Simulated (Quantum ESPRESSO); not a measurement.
# Cu: Eliashberg function

Cu (space group Fm3̄m, No. 225), with a = 3.609 Å. Computed with PBE in Quantum ESPRESSO: phonons by linear response on 4 × 4 × 4 wavevectors and couplings interpolated to a 32 × 32 × 32 mesh.

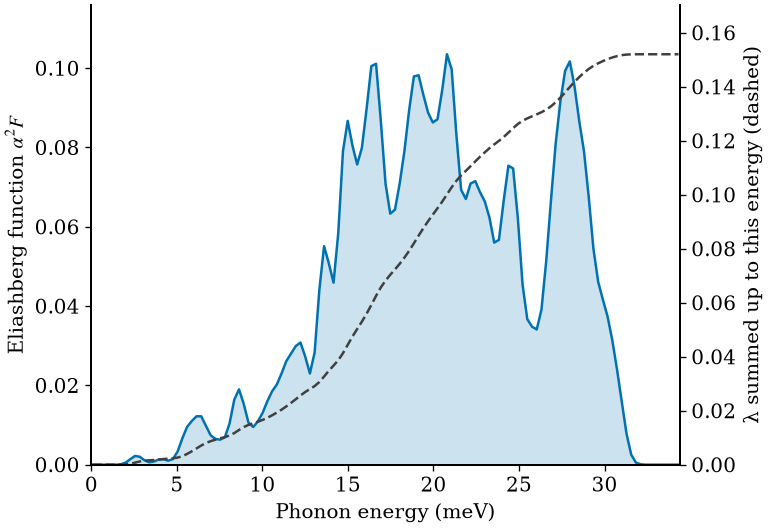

α²F counts the phonons at each energy, weighted by how strongly they scatter electrons at the Fermi level; λ is twice the integral of α²F(ω)/ω. The dashed line ends at λ = 0.15. Half of it comes from phonons under 18.2 meV. The logarithmic mean of the phonon energies, weighted by the coupling, is 17.0 meV.

Measured cost of this study's runs, whether or not they are used above (PBE, Cu, 1 atom, cutoff 1020.4 eV), all on 8 MPI ranks of Arm Neoverse N1, shared host:

| program | run | k-mesh | q-mesh | fine q-mesh | dense mesh | wall time |
| --- | --- | --- | --- | --- | --- | --- |
| Quantum ESPRESSO's pw.x | SCF | 12×12×12 | – | – | – | 6.6 s |
| Quantum ESPRESSO's ph.x | phonons by linear response | 12×12×12 | 4×4×4 | – | – | 27 min |
| Quantum ESPRESSO's epw.x | Eliashberg function and coupling | 8×8×8 | 4×4×4 | 16×16×16 | 32×32×32 | 67 s |

Each time is that of one step. Some steps read the files of earlier runs, which need not all be listed here.

[This study's Quantum ESPRESSO runs used version 7.5.]
